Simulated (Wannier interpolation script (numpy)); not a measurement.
# Where the Berry curvature of GaFe₃ sits

GaFe₃ in the cubic space group Fm3̄m, with a = 5.783 Å. PBE with spin–orbit coupling in Quantum ESPRESSO; Wannier functions on 4 × 4 × 4 k-points give the curvature at any point between. The map shows the z component of the Berry curvature of the filled states on the plane through Γ at right angles to [0 1 1], over one repeat of the reciprocal lattice. x, y and z run along the cube edges. The majority spins point along +z; turning them round would reverse the colours.

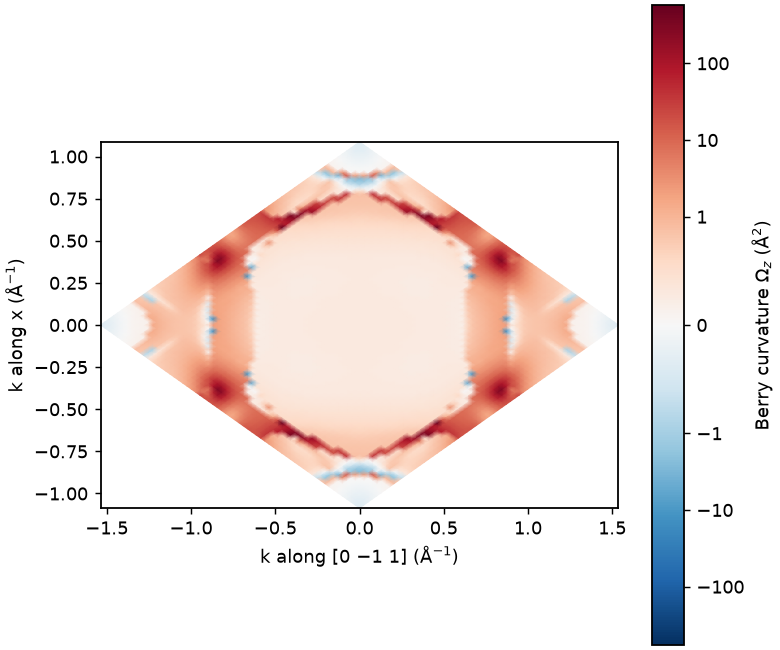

The curvature is very uneven: 1.4 % of the points hold half of its total size. Sampled on 61 × 61 points, the values run from −16.1 to 569 Å², and the colour scale is logarithmic away from zero. The points lie 0.031 Å⁻¹ apart; finer structure doesn't show, so thin lines can break up into dashes, and the extremes depend on the spacing. Large values arise where a filled and an empty band nearly touch. Sums over the zone, such as the Hall conductivity, therefore need dense meshes.

Unless a measurement is named, the values are calculated.

Wall times in the study that this comes from, which may hold more runs than are used here (PBE, spin-orbit, GaFe3, 4 atoms, cutoff 925.2 eV), on shared hosts:

| program | run | k-mesh | hardware | wall time |
| --- | --- | --- | --- | --- |
| Quantum ESPRESSO's pw.x | SCF | 5×5×5 | 8 MPI ranks of Arm Neoverse V2 | 75 s |
| Quantum ESPRESSO's pw.x | states at fixed density | 4×4×4 | 8 MPI ranks of Arm Neoverse V2 | 3 min |
| Wannier interpolation script | sums over meshes up to 76×76×76 | 4×4×4 | 8 threads of Arm Neoverse V2 | 2.7 min |

Each time is that of one step. Some steps read the files of earlier runs, which need not all be listed here.
